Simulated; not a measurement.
**Pb: energies, forces and stress near the listed structure**

How do energy, forces, pressure and gap of Pb change under further strains and shifts, swapped elements, distortions that keep the symmetry? Each case is one self-consistent run.

Method: DFT PBE, scalar-relativistic, plane waves, PAW.

## Step 1: The structure to begin with

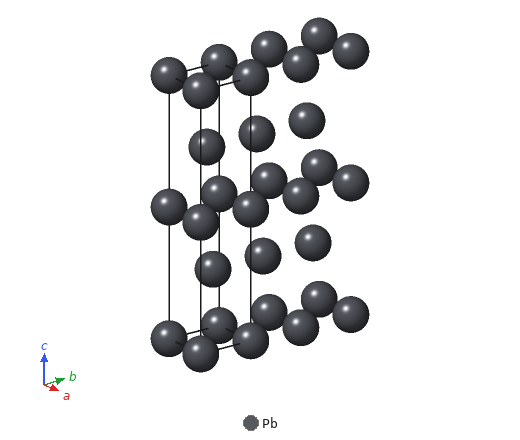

The starting structure, seen slightly off an axis (lead dark grey). 1×3×1 cells are drawn. Atoms on the faces are drawn again on the opposite ones.

Structure file:

```xyz
4
Lattice="3.5244 0.0000 0.0000 -1.7622 3.0522 0.0000 0.0000 0.0000 11.4952" Properties=species:S:1:pos:R:3 pbc="T T T"
Pb    0.0000    0.0000    0.0000
Pb    0.0000    2.0348    2.8738
Pb    0.0000    0.0000    5.7476
Pb    1.7622    1.0174    8.6214
```

The structure comes from the Materials Project (structure only).

## Step 2: A change within the space group

What differs from the listed cell: strain xx, yy, zz, yz, xz, xy = +4.4, +4.4, +1.4, +0.0, +0.0, +0.0 %.

input.yaml

```yaml
crystal:
  lattice:
    - [3.6797906892, 0.0, 0.0]
    - [-1.8398953445, 3.1867922175, 0.0]
    - [0.0, 0.0, 11.6573247195]
  atoms:
    - { symbol: Pb, position: [0.0, 0.0, 0.0] }
    - { symbol: Pb, position: [0.33333333, 0.66666667, 0.25] }
    - { symbol: Pb, position: [0.0, 0.0, 0.5] }
    - { symbol: Pb, position: [0.66666667, 0.33333333, 0.75] }
basis:
  ecutwfc: 420
kpoints:
  mp_grid: { grid: [15, 15, 4] }
hamiltonian:
  xc: pbe
scf:
  occupations: { method: gaussian, width: 0.1 }
output:
  forces: true
  stress: true
  eigenvalues: true
  populations: true
  write_density: true
  write_potential: true
  elf: true
  volumetric_format: npy
```

Launch:

```
dft run input.yaml --threads 1 --pin off --max-ram 1331MiB --backend cpu --events-out ev --progress --plain --runs-dir out
```

Standard output, shortened:

```text
Warning: RAYON_NUM_THREADS=1 ignored (pool sized by the plan → 1); use --threads N
[...]
Pseudopotentials: kind: paw
Pseudopotential: Pb, paw, valence charge 14, recommended cutoff 420 eV (normal), Pb.paw
Functional definition: PBE
[...]
Crystal: 4 atoms, lattice volume = 136.702 Å³
Basis set: ecut = 420 eV, 2679 PW (Γ), exchange–correlation on 50×50×160 points (8 copies of the dense FFT grid, shifted against one another)
Bands: 34, of which v1, the nominal top of the filled ones, is band 28 counted from 1 (27 counted from 0)
Symmetry: 24 space group operations
Space group: P63/mmc (ITA 194), of the structure as read, at distance tolerance 5.2e-5 Å
k-points: 81 of 900
[...]
SCF iter   1: F=—  HF=-47625.569119 eV  |F-HF|=—  |Δ(HF+E_count)|=         —  Δρ=7.03e-4  dr2=1.42e-3  ethr=1.77e-3  ⟨swp⟩=8.0  Hψ=13660  notcnv=0
[...]
SCF iter   6: F=-47625.568760 eV  HF=-47625.568760 eV  |F-HF|=2.93e-8  |Δ(HF+E_count)|=   6.08e-8  Δρ=5.95e-6  dr2=5.77e-8  ethr=1.79e-10  ⟨swp⟩=11.9  Hψ=20490  notcnv=0
[...]
SCF converged after 6 iterations
Free energy (F): -47625.568760 eV
[...]
E sigma→0 (E₀):  -47625.563530 eV
Entropy (-TS):   -0.010461 eV (-2.615 meV/atom)
Fermi energy:    9.284074 eV
[...]
--- Forces (eV/Å), atoms counted from 1 ---
  atom   1  Pb    -0.00000000     0.00000000     0.00000000
  atom   2  Pb    -0.00000000    -0.00000000     0.00000000
  atom   3  Pb    -0.00000000     0.00000000     0.00000000
  atom   4  Pb    -0.00000000     0.00000000    -0.00000000
[...]
--- Stress (GPa, compression-positive) ---
       -2.629545      -0.000000       0.000000
       -0.000000      -2.629545      -0.000000
        0.000000      -0.000000      -1.469439
  P = ⅓ Tr σ = -2.2428 GPa (-22.428 kbar)
--- Band table (eV; the first three rows and the last of 81) ---
[...]
--- Löwdin populations: 4 sites ---
  site symbol       q [e]
     0     Pb     13.9648
     1     Pb     13.9726
     2     Pb     13.9648
     3     Pb     13.9726
  spilling = 0.002236 (of n_electrons = 56.000000)
```

It took 40 s on 1 thread of an x86-64 CPU, shared host; peak memory 0.55 GiB.

By site:

| atom | Löwdin electrons |
| --- | --- |
| Pb1 | 13.96 |
| Pb2 | 13.97 |
| Pb3 | 13.96 |
| Pb4 | 13.97 |

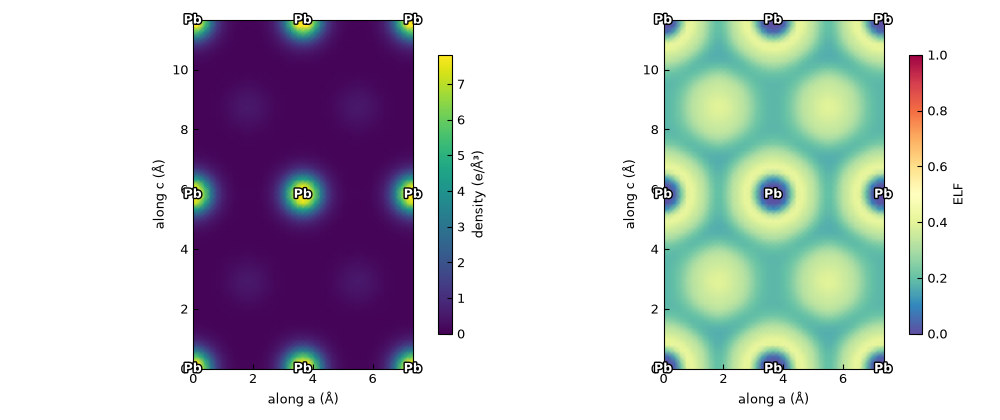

Density (left) and ELF (right) in a lattice plane of the grid's cell (edges 3.68 and 11.66 Å, at 0.000 of the third edge), which holds Pb. Only atoms in the plane are labelled; the density scale stops at 7.82 e/Å³. Both are smooth fields of the valence electrons: close to the nuclei they are not physical.

## Step 3: A distortion of lower symmetry

The change: strain xx, yy, zz, yz, xz, xy = +2.8, +2.8, +8.8, +0.0, +0.0, +0.0 %; atoms moved by 0.15 Å root mean square, at most 0.23 Å.

input.yaml

```yaml
crystal:
  lattice:
    - [3.6245286281, 0.0, 0.0]
    - [-1.812264314, 3.1389338687, 0.0]
    - [0.0, 0.0, 12.5116510908]
  atoms:
    - { symbol: Pb, position: [0.0, 0.0, -0.0161944231] }
    - { symbol: Pb, position: [0.33333333, 0.66666667, 0.2462653326] }
    - { symbol: Pb, position: [0.0, 0.0, 0.5201208584] }
    - { symbol: Pb, position: [0.66666667, 0.33333333, 0.7498082321] }
basis:
  ecutwfc: 420
kpoints:
  mp_grid: { grid: [12, 12, 4] }
hamiltonian:
  xc: pbe
scf:
  occupations: { method: gaussian, width: 0.1 }
output:
  forces: true
  stress: true
  eigenvalues: true
  populations: true
```

Launch:

```
dft run input.yaml --threads 1 --pin off --max-ram 1331MiB --backend cpu --events-out ev --progress --plain --runs-dir out
```

Standard output, shortened:

```text
Warning: RAYON_NUM_THREADS=1 ignored (pool sized by the plan → 1); use --threads N
[...]
Pseudopotentials: kind: paw
Pseudopotential: Pb, paw, valence charge 14, recommended cutoff 420 eV (normal), Pb.paw
Functional definition: PBE
[...]
Crystal: 4 atoms, lattice volume = 142.347 Å³
Basis set: ecut = 420 eV, 2765 PW (Γ), exchange–correlation on 50×50×180 points (8 copies of the dense FFT grid, shifted against one another)
Bands: 34, of which v1, the nominal top of the filled ones, is band 28 counted from 1 (27 counted from 0)
Symmetry: 6 space group operations
Space group: P3m1 (ITA 156), of the structure as read, at distance tolerance 5.2e-5 Å
k-points: 69 of 576 (time reversal used)
[...]
SCF iter   1: F=—  HF=-47625.381772 eV  |F-HF|=—  |Δ(HF+E_count)|=         —  Δρ=7.39e-4  dr2=1.74e-3  ethr=1.77e-3  ⟨swp⟩=8.2  Hψ=11599  notcnv=0
[...]
SCF iter   7: F=-47625.381368 eV  HF=-47625.381368 eV  |F-HF|=3.36e-9  |Δ(HF+E_count)|=   2.60e-8  Δρ=1.68e-6  dr2=9.20e-9  ethr=1.79e-10  ⟨swp⟩=4.1  Hψ=7156  notcnv=0
[...]
SCF converged after 7 iterations
Free energy (F): -47625.381368 eV
[...]
E sigma→0 (E₀):  -47625.373039 eV
Entropy (-TS):   -0.016657 eV (-4.164 meV/atom)
Fermi energy:    8.827833 eV
[...]
--- Forces (eV/Å), atoms counted from 1 ---
  atom   1  Pb     0.00000000     0.00000000     0.27941111
  atom   2  Pb    -0.00000000     0.00000000    -0.02579053
  atom   3  Pb    -0.00000000     0.00000000    -0.27277952
  atom   4  Pb     0.00000000    -0.00000000     0.01915945
[...]
--- Stress (GPa, compression-positive) ---
       -2.480759      -0.000000       0.000000
       -0.000000      -2.480759       0.000000
        0.000000       0.000000      -3.400084
  P = ⅓ Tr σ = -2.7872 GPa (-27.872 kbar)
--- Band table (eV; the first three rows and the last of 69) ---
[...]
--- Löwdin populations: 4 sites ---
  site symbol       q [e]
     0     Pb     13.9684
     1     Pb     13.9691
     2     Pb     13.9691
     3     Pb     13.9744
  spilling = 0.002124 (of n_electrons = 56.000000)
```

It took 59 s on 1 thread of an x86-64 CPU, shared host; peak memory 0.52 GiB.

Per atom:

| atom | Löwdin electrons |
| --- | --- |
| Pb1 | 13.97 |
| Pb2 | 13.97 |
| Pb3 | 13.97 |
| Pb4 | 13.97 |

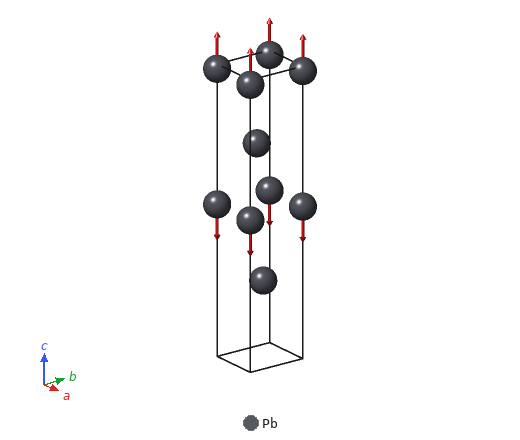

The distorted cell with the forces as red arrows; the longest stands for 0.28 eV/Å.

## Step 4: Substitution of an element, cell strained: Pb → Si, first probe

What differs from the listed cell: Si takes all sites of Pb, and lengths are scaled by 0.856 as a first guess of the size; strain xx, yy, zz, yz, xz, xy = -1.3, -1.3, -7.3, +0.0, +0.0, +0.0 %.

input.yaml

```yaml
crystal:
  lattice:
    - [2.9776669491, 0.0, 0.0]
    - [-1.4888334745, 2.578735222, 0.0]
    - [0.0, 0.0, 9.121592478]
  atoms:
    - { symbol: Si, position: [0.0, 0.0, 0.0] }
    - { symbol: Si, position: [0.33333333, 0.66666667, 0.25] }
    - { symbol: Si, position: [0.0, 0.0, 0.5] }
    - { symbol: Si, position: [0.66666667, 0.33333333, 0.75] }
basis:
  ecutwfc: 420
kpoints:
  mp_grid: { grid: [9, 9, 2] }
hamiltonian:
  xc: pbe
scf:
  occupations: { method: gaussian, width: 0.1 }
output:
  forces: true
  stress: true
  eigenvalues: true
```

Launch:

```
dft run input.yaml --threads 1 --pin off --max-ram 1331MiB --backend cpu --events-out ev --progress --plain --runs-dir out
```

Standard output, shortened:

```text
[...]
SCF converged after 6 iterations
Free energy (F): -2540.684429 eV
[...]
E sigma→0 (E₀):  -2540.678854 eV
Entropy (-TS):   -0.011149 eV (-2.787 meV/atom)
Fermi energy:    8.266864 eV
[...]
--- Forces (eV/Å), atoms counted from 1 ---
  atom   1  Si    -0.00000000     0.00000000     0.00000000
  atom   2  Si     0.00000000    -0.00000000     0.00000000
  atom   3  Si    -0.00000000    -0.00000000     0.00000000
  atom   4  Si    -0.00000000     0.00000000     0.00000000
[...]
--- Stress (GPa, compression-positive) ---
      -13.736715      -0.000000       0.000000
        0.000000     -13.736715       0.000000
        0.000000       0.000000      -5.052592
  P = ⅓ Tr σ = -10.8420 GPa (-108.420 kbar)
--- Band table (eV; the first three rows and the last of 24) ---
  k-point 0: bands = ["-4.5215", "-2.8014", "-2.7739", "1.9491", "2.7526", "10.5145", "10.5344", "14.2109", "14.2109", "14.9084", "14.9084", "15.3105", "15.3105", "16.4168", "16.4168", "18.1320"]
[...]
```

Wall time 3.2 s (1 thread of an x86-64 CPU, shared host); peak memory 0.33 GiB.

## Step 5: Substitution of an element, cell strained: Pb → Si

input.yaml, as its differences from that of step 4:

```diff
@@ -13,3 +13,3 @@
 kpoints:
-  mp_grid: { grid: [9, 9, 2] }
+  mp_grid: { grid: [18, 18, 6] }
 hamiltonian:
```

Launch:

```
dft run input.yaml --threads 1 --pin off --max-ram 1331MiB --backend cpu --events-out ev --progress --plain --runs-dir out
```

Standard output, shortened:

```text
Warning: RAYON_NUM_THREADS=1 ignored (pool sized by the plan → 1); use --threads N
[...]
Pseudopotentials: kind: paw
Pseudopotential: Si, paw, valence charge 4, recommended cutoff 420 eV (normal), Si.paw
Functional definition: PBE
[...]
Crystal: 4 atoms, lattice volume = 70.041 Å³
Basis set: ecut = 420 eV, 1339 PW (Γ), exchange–correlation on 40×40×128 points (8 copies of the dense FFT grid, shifted against one another)
Bands: 12, of which v1, the nominal top of the filled ones, is band 8 counted from 1 (7 counted from 0)
Symmetry: 24 space group operations
Space group: P63/mmc (ITA 194), of the structure as read, at distance tolerance 4.1e-5 Å
k-points: 148 of 1944
[...]
SCF iter   1: F=—  HF=-2540.637064 eV  |F-HF|=—  |Δ(HF+E_count)|=         —  Δρ=1.56e-3  dr2=1.13e-3  ethr=1.77e-3  ⟨swp⟩=6.1  Hψ=26390  notcnv=0
[...]
SCF iter   6: F=-2540.637850 eV  HF=-2540.637850 eV  |F-HF|=2.80e-10  |Δ(HF+E_count)|=   1.03e-8  Δρ=1.28e-6  dr2=9.93e-10  ethr=2.64e-10  ⟨swp⟩=5.2  Hψ=10837  notcnv=0
[...]
SCF converged after 6 iterations
Free energy (F): -2540.637850 eV
[...]
E sigma→0 (E₀):  -2540.632831 eV
Entropy (-TS):   -0.010038 eV (-2.510 meV/atom)
Fermi energy:    8.228739 eV
[...]
--- Forces (eV/Å), atoms counted from 1 ---
  atom   1  Si     0.00000000    -0.00000000     0.00000000
  atom   2  Si     0.00000000    -0.00000000     0.00000000
  atom   3  Si     0.00000000    -0.00000000     0.00000000
  atom   4  Si    -0.00000000     0.00000000     0.00000000
[...]
--- Stress (GPa, compression-positive) ---
      -11.435409      -0.000000       0.000000
        0.000000     -11.435409       0.000000
        0.000000       0.000000      -9.231632
  P = ⅓ Tr σ = -10.7008 GPa (-107.008 kbar)
--- Band table (eV; the first three rows and the last of 148) ---
  k-point 0: bands = ["-4.5226", "-2.7907", "-2.7866", "1.9553", "2.7429", "10.5149", "10.5280", "14.2116", "14.2116", "14.8925", "14.8925", "15.3318", "15.3318", "16.4115", "16.4115", "18.1253"]
[...]
```

It took 17 s on 1 thread of an x86-64 CPU, shared host; peak memory 0.44 GiB.

[end of part 1 of 2]
